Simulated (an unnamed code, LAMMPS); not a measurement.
## Amorphous 29Ga2O3-71GeO2 (mol %) (86 atoms): cheaper and dearer calculations compared

One fixed geometry of amorphous 29Ga2O3-71GeO2 (mol %) (86 atoms) is solved on a ladder of settings. A setting counts as converged where the r.m.s. difference of forces stays under 1 % of the r.m.s. force.

Method: Kohn-Sham DFT, PBE, PAW (set soft_2), plane waves, in the unnamed code.

### Step 1. Set-up

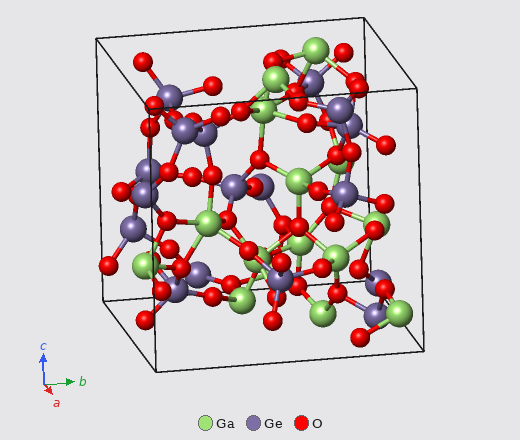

The starting structure, seen slightly off an axis (gallium green, germanium purple, oxygen red). Some periodic images of atoms are drawn too.

The cell holds 86 atoms: 14 Ga, 17 Ge and 55 O. Cell: a = 10.758 Å, b = 10.758 Å, c = 10.758 Å, α = 90.0°, β = 90.0°, γ = 90.0°. 86 atoms (14 Fe, 17 Ge, 55 O) placed at random at 3.93 g/cm³, melted at 5000 K for 10 ps at fixed volume with the Morse and Coulomb pair potential with partial charges (Pedone, Malavasi, Menziani, Cormack and Segre, J. Phys. Chem. B 110, 11780 (2006)). Quenched from 5000 K to 300 K at 100 K/ps and fixed volume, held 5 ps, then minimised at fixed cell. Then Fe was replaced by Ga and the cell scaled by 1.006 (the potential has no terms for the new elements, so the cell is a start for a DFT relaxation).

What the set-up can't give: The quench rate of 100 K/ps far exceeds what a furnace or splat quench reaches, so expect more defects and frozen-in strain than in a real sample. The network of bonds at the start is that of the classical potential that made the cell, and needn't be the one that DFT or experiment would give. Only the Γ point is sampled in the main run, in a cell whose shortest periodic width is 11 Å.

### Step 2. Making the structure

A classical potential supplies the starting structure, since it reaches far longer times than DFT.

This step: classical MD, Morse and Coulomb pair potential with partial charges (Pedone, Malavasi, Menziani, Cormack and Segre, J. Phys. Chem. B 110, 11780 (2006)) (LAMMPS 22 Jul 2025 - Update 4).

in.lmp reads:

```
# melt-quench of Fe14Ge17O55
units metal
atom_style charge
boundary p p p
region box block 0 10.6938 0 10.6938 0 10.6938
create_box 3 box
mass 1 55.8450   # Fe
mass 2 72.6300   # Ge
mass 3 15.9990   # O
create_atoms 1 random 14 207841 NULL overlap 1.5 maxtry 2000
create_atoms 2 random 17 207848 NULL overlap 1.5 maxtry 2000
create_atoms 3 random 55 207855 NULL overlap 1.5 maxtry 2000
pair_style hybrid/overlay pedone 5.5 coul/long 8.0
pair_coeff * * coul/long
pair_coeff 1 3 pedone 0.418981 1.620376 2.382183 2   # Fe-O
pair_coeff 2 3 pedone 0.158118 2.294230 2.261313 5   # Ge-O
pair_coeff 3 3 pedone 0.042395 1.379316 3.618701 22   # O-O
set type 1 charge 1.8
set type 2 charge 2.4
set type 3 charge -1.2
kspace_style pppm 1.0e-4
neigh_modify delay 0 every 1 check yes
thermo_style custom step time temp pe press density
thermo_modify norm yes
timestep 0.002
thermo 100
min_style cg
minimize 1e-4 1e-4 200 2000
reset_timestep 0
velocity all create 5000 207842 mom yes dist gaussian
fix lim all nve/limit 0.05
fix lan all langevin 5000 5000 0.2 207843 zero yes
thermo 500
run 1000 post no
# [... 10 lines left out ...]
thermo 1250
fix md all nvt temp 300 300 0.2
run 2500 post no
unfix md
thermo 100
min_style cg
minimize 0 1e-3 2000 20000
write_dump all custom glass.dump id type xs ys zs modify sort id
```

Started as:

```bash
> lmp -in in.lmp -log none -nocite
```

Numbers of over 12 decimals in the logs are rounded to 6 here.

What it wrote:

```text
LAMMPS (22 Jul 2025 - Update 4)
Created orthogonal box = (0 0 0) to (10.6938 10.6938 10.6938)
Created 14 atoms
Created 17 atoms
Created 55 atoms
PPPM initialization ...
  G vector (1/distance) = 0.38418103
  grid = 12 12 12
  estimated relative force accuracy = 5.4189305e-05
   Step          Time           Temp          PotEng         Press         Density
         0   0              0             -1.3495158      670904.34      3.933002
        96   0.192          0             -14.93874      -47965.146      3.933002
Minimization stats:
  Stopping criterion = energy tolerance
  Energy initial, next-to-last, final =
     -1.34951577761751  -14.9376478747814  -14.9387396205728
  Force two-norm initial, final = 295.58315 1.6642801
  Iterations, force evaluations = 96 125
   Step          Time           Temp          PotEng         Press         Density
[... 12 lines left out ...]
[... 1 line left out ...]
   Step          Time           Temp          PotEng         Press         Density
[... 12 lines left out ...]
   Step          Time           Temp          PotEng         Press         Density
[... 2 lines left out ...]
     31250   62.5           342.14125     -15.075061     -52285          3.933002
     32000   64             315.84532     -15.078752     -57512.79       3.933002
   Step          Time           Temp          PotEng         Press         Density
     32000   64             315.84532     -15.078752     -57512.79       3.933002
     32011   64.022         315.84532     -15.115326     -55131.352      3.933002
Minimization stats:
  Stopping criterion = linesearch alpha is zero
  Energy initial, next-to-last, final =
     -15.0787518950567  -15.1153260278189  -15.1153260278189
  Force two-norm initial, final = 12.14241 0.80350325
  Iterations, force evaluations = 11 57
```

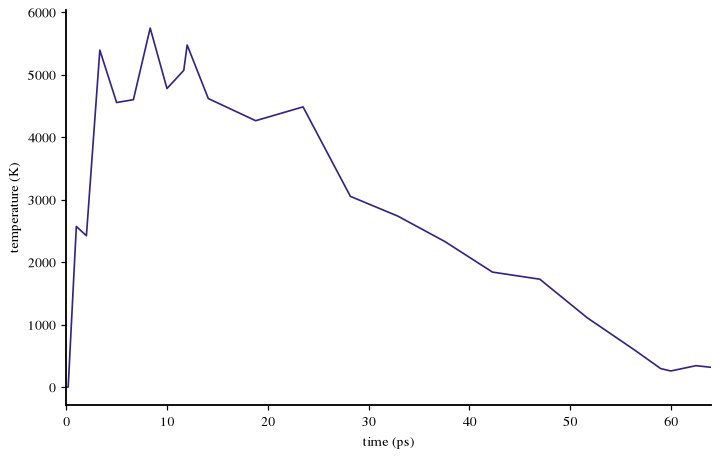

Temperature against time.

### Step 3. Plane-wave single point

This run is the reference for what follows, at a cutoff of 420 eV.

input.yaml reads:

```yaml
crystal:
  lattice:
    - [10.75796, 0.0, 0.0]
    - [0.0, 10.75796, 0.0]
    - [0.0, 0.0, 10.75796]
  atoms:
    - { symbol: Ga, position: [0.6345, 0.54489, 0.97146] }
    - { symbol: Ga, position: [0.30862, 0.84131, 0.55117] }
    - { symbol: Ga, position: [0.62842, 0.28034, 0.4437] }
    - { symbol: Ga, position: [0.32419, 0.45639, 0.0544] }
    - { symbol: Ga, position: [0.28178, 0.68774, 0.24669] }
    - { symbol: Ga, position: [0.55337, 0.63675, 0.55524] }
    - { symbol: Ga, position: [0.06543, 0.63704, 0.07573] }
    - { symbol: Ga, position: [0.427, 0.536, 0.79976] }
    - { symbol: Ga, position: [0.38802, 0.9529, 0.32077] }
    - { symbol: Ga, position: [0.39164, 0.74315, 0.99996] }
    - { symbol: Ga, position: [0.52467, 0.47825, 0.26315] }
    - { symbol: Ga, position: [0.71003, 0.02659, 0.32408] }
    - { symbol: Ga, position: [0.89778, 0.93212, 0.12121] }
    - { symbol: Ga, position: [0.63112, 0.75135, 0.27495] }
    - { symbol: Ge, position: [0.06261, 0.58774, 0.40559] }
    - { symbol: Ge, position: [0.77308, 0.02046, 0.61215] }
    - { symbol: Ge, position: [0.49204, 0.17631, 0.16393] }
    - { symbol: Ge, position: [0.30467, 0.21, 0.83891] }
    - { symbol: Ge, position: [0.87208, 0.15597, 0.8713] }
    - { symbol: Ge, position: [0.17088, 0.76297, 0.81733] }
    - { symbol: Ge, position: [0.22444, 0.98464, 0.05195] }
    - { symbol: Ge, position: [0.33824, 0.43554, 0.49016] }
    - { symbol: Ge, position: [0.8635, 0.74756, 0.58087] }
    - { symbol: Ge, position: [0.8666, 0.73635, 0.90179] }
    - { symbol: Ge, position: [0.2239, 0.14145, 0.54311] }
    - { symbol: Ge, position: [0.59763, 0.2797, 0.77815] }
    - { symbol: Ge, position: [0.61184, 0.90288, 0.03775] }
    - { symbol: Ge, position: [0.55771, 0.82883, 0.75298] }
    - { symbol: Ge, position: [0.80771, 0.50891, 0.26273] }
    - { symbol: Ge, position: [0.00775, 0.35399, 0.07477] }
    - { symbol: Ge, position: [0.04232, 0.11176, 0.27866] }
    - { symbol: O, position: [0.87656, 0.77388, 0.74176] }
    - { symbol: O, position: [0.70631, 0.41328, 0.34983] }
    - { symbol: O, position: [0.32217, 0.01817, 0.50204] }
    - { symbol: O, position: [0.19203, 0.88454, 0.92718] }
    - { symbol: O, position: [0.61762, 0.30338, 0.62164] }
    - { symbol: O, position: [0.30721, 0.67663, 0.82337] }
    - { symbol: O, position: [0.49254, 0.86824, 0.89891] }
    - { symbol: O, position: [0.60959, 0.17806, 0.27663] }
    - { symbol: O, position: [0.93996, 0.77514, 0.05395] }
    - { symbol: O, position: [0.36957, 0.11283, 0.24621] }
    - { symbol: O, position: [0.1099, 0.11774, 0.42417] }
    - { symbol: O, position: [0.79283, 0.59822, 0.92563] }
    - { symbol: O, position: [0.46521, 0.79771, 0.61768] }
    - { symbol: O, position: [0.13435, 0.45288, 0.06349] }
    - { symbol: O, position: [0.30777, 0.37167, 0.87215] }
    - { symbol: O, position: [0.72305, 0.9134, 0.16925] }
    - { symbol: O, position: [0.54086, 0.77136, 0.11523] }
    - { symbol: O, position: [0.03989, 0.2455, 0.19001] }
    - { symbol: O, position: [0.54875, 0.05212, 0.07218] }
    - { symbol: O, position: [0.89314, 0.04949, 0.27587] }
    - { symbol: O, position: [0.7274, 0.83614, 0.93954] }
    - { symbol: O, position: [0.53106, 0.63666, 0.37542] }
    - { symbol: O, position: [0.96358, 0.27323, 0.9411] }
    - { symbol: O, position: [0.72158, 0.21498, 0.85801] }
    - { symbol: O, position: [0.46477, 0.38174, 0.40404] }
    - { symbol: O, position: [0.56936, 0.66874, 0.77827] }
    - { symbol: O, position: [0.87187, 0.09167, 0.71904] }
    - { symbol: O, position: [0.41639, 0.51827, 0.60997] }
    - { symbol: O, position: [0.2719, 0.29362, 0.52317] }
    - { symbol: O, position: [0.71628, 0.10929, 0.48997] }
    - { symbol: O, position: [0.26669, 0.12182, 0.97232] }
    - { symbol: O, position: [0.94602, 0.48844, 0.36339] }
    - { symbol: O, position: [0.89901, 0.45891, 0.13176] }
    - { symbol: O, position: [0.35763, 0.53175, 0.22244] }
    - { symbol: O, position: [0.65182, 0.52304, 0.14948] }
    - { symbol: O, position: [0.57365, 0.423, 0.8437] }
    - { symbol: O, position: [0.46038, 0.19537, 0.7974] }
    - { symbol: O, position: [0.72224, 0.67562, 0.56009] }
    - { symbol: O, position: [0.99339, 0.68132, 0.51516] }
    - { symbol: O, position: [0.78695, 0.66999, 0.28505] }
    - { symbol: O, position: [0.10507, 0.00437, 0.1633] }
    - { symbol: O, position: [0.24096, 0.6797, 0.06952] }
    - { symbol: O, position: [0.21188, 0.53226, 0.449] }
    - { symbol: O, position: [0.45144, 0.57105, 0.98645] }
    - { symbol: O, position: [0.30692, 0.79918, 0.37893] }
    - { symbol: O, position: [0.09874, 0.66007, 0.26427] }
    - { symbol: O, position: [0.18528, 0.82397, 0.67047] }
    - { symbol: O, position: [0.56121, 0.91202, 0.34871] }
    - { symbol: O, position: [0.32772, 0.89343, 0.13907] }
    - { symbol: O, position: [0.89248, 0.04062, 0.98099] }
    - { symbol: O, position: [0.45419, 0.32265, 0.11444] }
    - { symbol: O, position: [0.22234, 0.15054, 0.70905] }
    - { symbol: O, position: [0.65422, 0.94478, 0.6948] }
    - { symbol: O, position: [0.04985, 0.67687, 0.88009] }
    - { symbol: O, position: [0.83707, 0.89893, 0.52535] }
kpoints:
  mp_grid: { grid: [1, 1, 1] }
hamiltonian:
  xc: pbe
scf:
  occupations: { method: fermi_dirac, width: 0.025 }
output:
  forces: true
  stress: true
  populations: true
  dos:
    method: { smearing: { sigma: 0.1 } }
    de: 0.1
    projected: { site_lists: { Ga: [Ga], Ge: [Ge], O: [O] } }
  eigenvalues: true
  write_density: true
  write_potential: true
  volumetric_format: npy
```

Started as:

```bash
> dft run input.yaml --threads 4 --pin off --max-ram 8192MiB --backend cpu --events-out ev --progress --plain --runs-dir out
```

What it wrote:

```text
Engine: dft, aarch64-unknown-linux-gnu
Pseudopotentials: kind: paw
Pseudopotential: Ga, paw, valence charge 13, recommended cutoff 420 eV (normal), Ga.paw
Pseudopotential: Ge, paw, valence charge 14, recommended cutoff 420 eV (normal), Ge.paw
Pseudopotential: O, paw, valence charge 6, recommended cutoff 420 eV (normal), O.paw
[... 5 lines on functional and potentials left out ...]
Crystal: 86 atoms, lattice volume = 1245.059 Å³
Basis set: ecut = 420 eV, 24303 PW (Γ), exchange–correlation on 144×144×144 points (8 copies of the dense FFT grid, shifted against one another)
Bands: 461, of which v1, the nominal top of the filled ones, is band 375 counted from 1 (374 counted from 0)
Symmetry: 1 space group operations
Space group: P1 (ITA 1), of the structure as read, at distance tolerance 1.1e-4 Å
k-points: 1
[... 7 lines on functional and potentials left out ...]
Initial density: superposition of atomic densities (neutral atoms: chi_scale 0, normalization atom), corrected by the library's trained network
Initial wavefunctions: pseudopotential atomic-orbital guess
Functional: x = pbe(κ = 0.804, μ = 0.219515), c = pbe(β = 0.066725)
SCF iter   1: F=—  HF=-157175.757168 eV  |F-HF|=—  |Δ(HF+E_count)|=         —  Δρ=2.89e-3  dr2=1.08e-1  ethr=1.77e-3  ⟨swp⟩=6.0  Hψ=1683  notcnv=0  defer=65
preconditioner: auto → Resta (q_TF=auto, 2.507 Å⁻¹)  ε∞=3.3  [insulator: Δε(μ)=1.100 eV  Ē_g=19.041 eV  σ=0.025 eV  W_gap=1.00  n_scr=340 (ndim 8)  ℏωp=28.8 eV  f_vac=0.222  D(μ)=0.00/eV (n_scr^D=0)  ε∞_Penn≈3.3]
SCF iter   2: F=—  HF=-157175.754824 eV  |F-HF|=—  |Δ(HF+E_count)|=   2.34e-3  Δρ=1.53e-3  dr2=2.16e-2  ethr=1.45e-5  ⟨swp⟩=2.0  Hψ=830  notcnv=0  defer=77
SCF iter   3: F=—  HF=-157175.756470 eV  |F-HF|=—  |Δ(HF+E_count)|=   1.65e-3  Δρ=6.78e-4  dr2=6.74e-3  ethr=2.87e-6  ⟨swp⟩=2.0  Hψ=665  notcnv=0  defer=77
SCF iter   4: F=—  HF=-157175.756252 eV  |F-HF|=—  |Δ(HF+E_count)|=   2.18e-4  Δρ=1.97e-4  dr2=5.49e-4  ethr=8.99e-7  ⟨swp⟩=2.0  Hψ=627  notcnv=0  defer=77
SCF iter   5: F=—  HF=-157175.756373 eV  |F-HF|=—  |Δ(HF+E_count)|=   1.21e-4  Δρ=1.27e-4  dr2=1.98e-4  ethr=7.31e-8  ⟨swp⟩=2.0  Hψ=650  notcnv=0  defer=77
SCF iter   6: F=—  HF=-157175.756360 eV  |F-HF|=—  |Δ(HF+E_count)|=   1.25e-5  Δρ=3.68e-5  dr2=1.81e-5  ethr=2.64e-8  ⟨swp⟩=2.0  Hψ=650  notcnv=0  defer=77
SCF iter   7: F=—  HF=-157175.757902 eV  |F-HF|=—  |Δ(HF+E_count)|=   1.54e-3  Δρ=1.85e-5  dr2=4.55e-6  ethr=2.41e-9  ⟨swp⟩=2.0  Hψ=836  notcnv=0  defer=77
SCF iter   8: F=—  HF=-157175.757903 eV  |F-HF|=—  |Δ(HF+E_count)|=   1.07e-6  Δρ=7.66e-6  dr2=8.27e-7  ethr=6.07e-10  ⟨swp⟩=2.0  Hψ=671  notcnv=0  defer=77
SCF iter   9: F=—  HF=-157175.757903 eV  |F-HF|=—  |Δ(HF+E_count)|=   8.51e-8  Δρ=3.22e-6  dr2=1.49e-7  ethr=1.10e-10  ⟨swp⟩=2.0  Hψ=734  notcnv=0  defer=77
SCF iter  10: F=-157175.757903 eV  HF=-157175.757903 eV  |F-HF|=3.97e-8  |Δ(HF+E_count)|=   3.72e-8  Δρ=1.46e-6  dr2=3.24e-8  ethr=1.33e-11  ⟨swp⟩=15.0  Hψ=3385  notcnv=0
SCF 1 converged in 10 iterations: F = -157175.757903 eV  dr2 = 3.24e-8
  greatest PAW one-centre occupation: 0.999 electrons in one spin orbital (limit 2), on the Ge atom at site 26 (counted from 0), in its partial waves of l = 2
WARN: The input density's exchange-correlation potential varies sharply where the density is thin. Do not read a vacuum level from v_tot or v_xc, or from such a field of the output density. On a cell that repeats whose density bears no net charge and no dipole along the vacuum's axis use v_es (v_loc + v_h of the components); [...]
SCF converged after 10 iterations
Free energy (F): -157175.757903 eV
Harris-Foulkes:  -157175.757903 eV  (|F-HF|=3.97e-8)
Internal energy: -157175.757903 eV  (E = F + TS)
E sigma→0 (E₀):  -157175.757903 eV
Fermi energy:    4.901670 eV
--- Per-component energies (eV) ---
  E_band       = -5795.806398
  E_kinetic    = 13112.229655
  E_local      = -117522.765871  (includes V_loc(G=0)·N_el)
  E_nonlocal   = 15951.011389
  E_hartree    = 51564.731174
  E_xc         = -6222.460567
  E_vxc        = -6984.789645  (∫ρ·V_xc dr)
  E_paw        = -71143.105561  (= ΣΔE_a)
  E_vpaw       = -13481.080627  (= ΣTr[D̂ρ^β])
  E_aug_tail   = 0.139081  (compensation charges beyond the density's cutoff)
  E_ewald      = -42915.537202
  E_smearing   = -0.000000  (= −TS)
  E_closure    = -0.000000  (closes the sum)
  Σ components = -157175.757903   (vs F -157175.757903, Δ=0.00e0)
--- Forces (eV/Å), atoms counted from 1 ---
  atom   1  Ga     0.87063090    -0.03797018     0.23912954
  atom   2  Ga    -0.21514477     0.35675591     1.08663984
  atom   3  Ga     0.22243823     0.37472055     0.52363349
  atom   4  Ga     0.11033267    -0.85300549     0.18795462
  atom   5  Ga    -0.96002067    -0.42345716    -0.09367782
  atom   6  Ga     0.58799120     0.88748705    -0.39532549
  atom   7  Ga     0.67376280     0.31172699    -0.19923419
  atom   8  Ga    -0.10652815     0.29472205    -0.12772306
  atom   9  Ga     0.56441702     0.84162010    -1.07685595
  atom  10  Ga    -0.00280213     0.45465201    -0.52651524
  atom  11  Ga     0.26921528     0.46063756     0.47921333
  atom  12  Ga    -1.34397007     0.30786042    -0.42545438
  atom  13  Ga    -0.63029642     1.23247970    -0.97406276
  atom  14  Ga    -0.20564521    -0.22820668     0.33389689
[...]
atom  85  O     -1.35354737    -1.33615127     0.88171495
  atom  86  O      0.92689971     0.59291662    -1.25685881
  max |Σ_I F_I| component: 1.36e-5 eV/Å
--- Stress (GPa, compression-positive) ---
       -1.550599       0.333822      -0.504693
        0.333822      -0.765396      -1.021285
       -0.504693      -1.021285      -4.102962
  P = ⅓ Tr σ = -2.1397 GPa (-21.397 kbar)
--- Band table (eV) ---
  k-point 0: bands = ["-20.5896", "-20.5280", "-20.5031", "-20.4812", [... 445 levels ...], "13.5802", "13.6399", "13.7180", "13.7409", "13.7834", "13.8070", "13.8937", "13.9762", "14.0080", "14.0408", "14.0976", "14.1653"]
--- Löwdin populations: 86 sites ---
  site symbol       q [e]
     0     Ga     11.9188
     1     Ga     11.9036
     2     Ga     11.9227
[...]
85      O      6.7427
  spilling = 0.004302 (of n_electrons = 750.000000)
```

Wall time 32 s (4 threads of Arm Neoverse V1, shared host); peak memory 1.8 GiB; 2 min of CPU time.

Reading the cycles: dr2 is the Hartree energy of the density residual (eV), the measure of convergence; HF is the Harris–Foulkes estimate of the energy, which meets the free energy F at convergence.

The program notes that the exchange-correlation potential is rough where the density is thin.

Read from the output:

* free energy: -157175.7579 eV
* free energy per atom: -1827.6251 eV/atom
* SCF cycles: 10
* pressure: -2.14 GPa
* r.m.s. force component: 0.8624 eV/Å
* longest force: 3.349 eV/Å
* Fermi energy: 4.902 eV
* gap (highest filled to lowest empty level): 1.028 eV
* spilling of the projection: 0.004302

The r.m.s. force component of 0.86 eV/Å and the pressure of -2.1 GPa set the scale for the differences below.

### Step 4. K-mesh 2×2×2

Large cells are often run on few k-points; this run checks whether the reference had enough.

input.yaml, the sections that differ from step 3:

```yaml
kpoints:
  mp_grid: { grid: [2, 2, 2] }
output:
  forces: true
  stress: true
  populations: true
  dos:
    method: { smearing: { sigma: 0.15 } }
    de: 0.1
    projected: { site_lists: { Ga: [Ga], Ge: [Ge], O: [O] } }
  eigenvalues: true
# crystal, hamiltonian, scf: as in step 3
```

What it wrote:

```text
[...]
Crystal: 86 atoms, lattice volume = 1245.059 Å³
Basis set: ecut = 420 eV, 24303 PW (Γ), exchange–correlation on 144×144×144 points (8 copies of the dense FFT grid, shifted against one another)
Bands: 461, of which v1, the nominal top of the filled ones, is band 375 counted from 1 (374 counted from 0)
Symmetry: 1 space group operations
[...]
k-points: 8
[...]
SCF iter   1: F=—  HF=-157176.085401 eV  |F-HF|=—  |Δ(HF+E_count)|=         —  Δρ=2.78e-3  dr2=1.06e-1  ethr=1.77e-3  ⟨swp⟩=6.0  Hψ=13519  notcnv=0  defer=451
[...]
SCF iter   9: F=—  HF=-157176.086202 eV  |F-HF|=—  |Δ(HF+E_count)|=   1.31e-7  Δρ=3.10e-6  dr2=1.36e-7  ethr=1.14e-10  ⟨swp⟩=2.0  Hψ=5923  notcnv=0  defer=645
SCF iter  10: F=-157176.086202 eV  HF=-157176.086202 eV  |F-HF|=2.24e-8  |Δ(HF+E_count)|=   7.65e-9  Δρ=1.33e-6  dr2=2.76e-8  ethr=1.33e-11  ⟨swp⟩=11.4  Hψ=15352  notcnv=0
SCF 1 converged in 10 iterations: F = -157176.086202 eV  dr2 = 2.76e-8
[...]
SCF converged after 10 iterations
Free energy (F): -157176.086202 eV
[...]
Internal energy: -157176.086202 eV  (E = F + TS)
E sigma→0 (E₀):  -157176.086202 eV
Fermi energy:    4.922730 eV
[...]
Σ components = -157176.086202   (vs F -157176.086202, Δ=0.00e0)
--- Forces (eV/Å), atoms counted from 1 ---
  atom   1  Ga     0.89200631    -0.03505508     0.21846172
  atom   2  Ga    -0.23390927     0.35802092     1.09616339
  atom   3  Ga     0.22049344     0.36056166     0.54209500
  atom   4  Ga     0.10950814    -0.86315633     0.18883894
[...]
atom  86  O      0.92118867     0.59313577    -1.26847594
  max |Σ_I F_I| component: 1.57e-5 eV/Å
--- Stress (GPa, compression-positive) ---
       -1.501657       0.325723      -0.502410
        0.325723      -0.719391      -1.002690
       -0.502410      -1.002690      -4.025561
  P = ⅓ Tr σ = -2.0822 GPa (-20.822 kbar)
--- Band table (eV; the first three rows and the last of 8) ---
[...]
--- Löwdin populations: 86 sites ---
  site symbol       q [e]
     0     Ga     11.9207
     1     Ga     11.9063
     2     Ga     11.9246
[...]
85      O      6.7418
  spilling = 0.004296 (of n_electrons = 750.000000)
```

Elapsed: 4.7 min, on 4 threads; peak memory 5.8 GiB.

The program notes that it cut back its work space to fit the memory limit.

Forces differ from the reference by 13 meV/Å r.m.s., 1.5 % of their size, over a tolerance of 1 %; the energy by -3.8 meV/atom and the pressure by +0.057 GPa. It took 4.7 min and 10 cycles; the reference's time can't be set against it, since the two runs asked for unlike analyses. This is the tighter run, so the reference isn't converged in this setting (nor is this run shown to be).

[end of part 1 of 4]

[Logs are printed without paths, hosts, clocks, repeated set-up lines and the standing remarks that a program may print on its own settings, such as how far it seeks lower states.]

[Hosts, paths, dates, database ids (printed as entryN), source tags and the programs' standing remarks are cut or masked in the printed files.]
